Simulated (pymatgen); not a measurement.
# The Debye–Waller factor in a powder pattern: SrNH

SrNH in the orthorhombic space group Pnma, a = 7.542 Å, b = 3.953 Å and c = 5.600 Å (computed by DFT). The lines were computed for Ag Kα radiation (0.5609 Å) by kinematic theory, once with the atoms at rest and then with B factors that average 0.49 Å², 0.99 Å² and 1.97 Å². Each pattern is scaled to its strongest line; the right panel compares each line with its height for atoms at rest, relative to the line at the lowest angle.

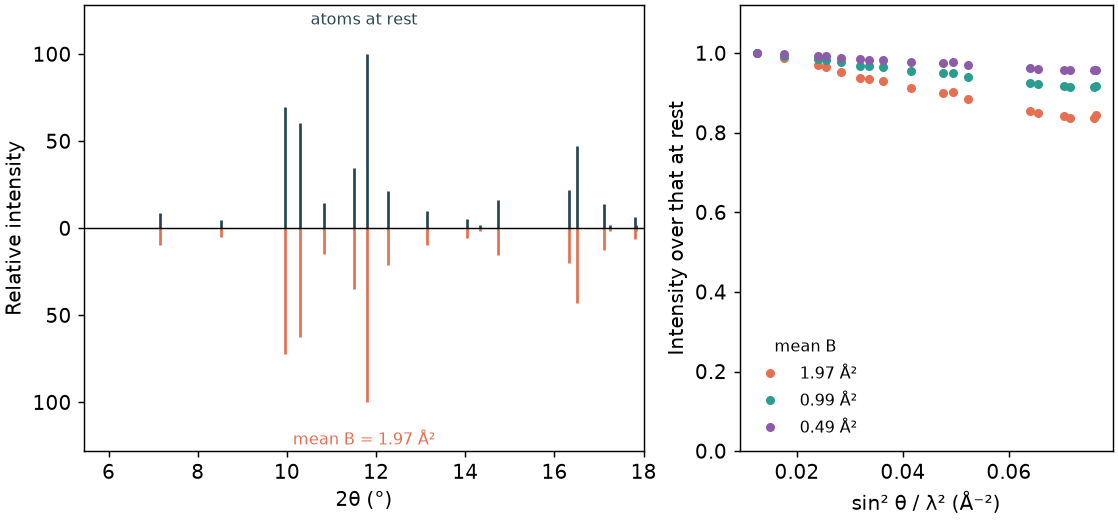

Thermal motion leaves every line where it is and weakens it by exp(−2B sin² θ/λ²), the more the higher the angle. (121) at 17.83°, the line at the highest angle that all runs share, keeps 84 % of its intensity when B averages 1.97 Å², measured against (101) at 7.15°. The formula with that mean B gives 78 %. The difference comes from the atoms' unlike B factors, which weigh differently in each line. The structure is taken as given: this run doesn't tell whether it is the form that the compound takes at room conditions.

What the underlying runs cost (pymatgen, X-ray powder pattern, SrHN): 4 runs, 1.3 s each, on 1 thread of Arm Neoverse V2, shared host.
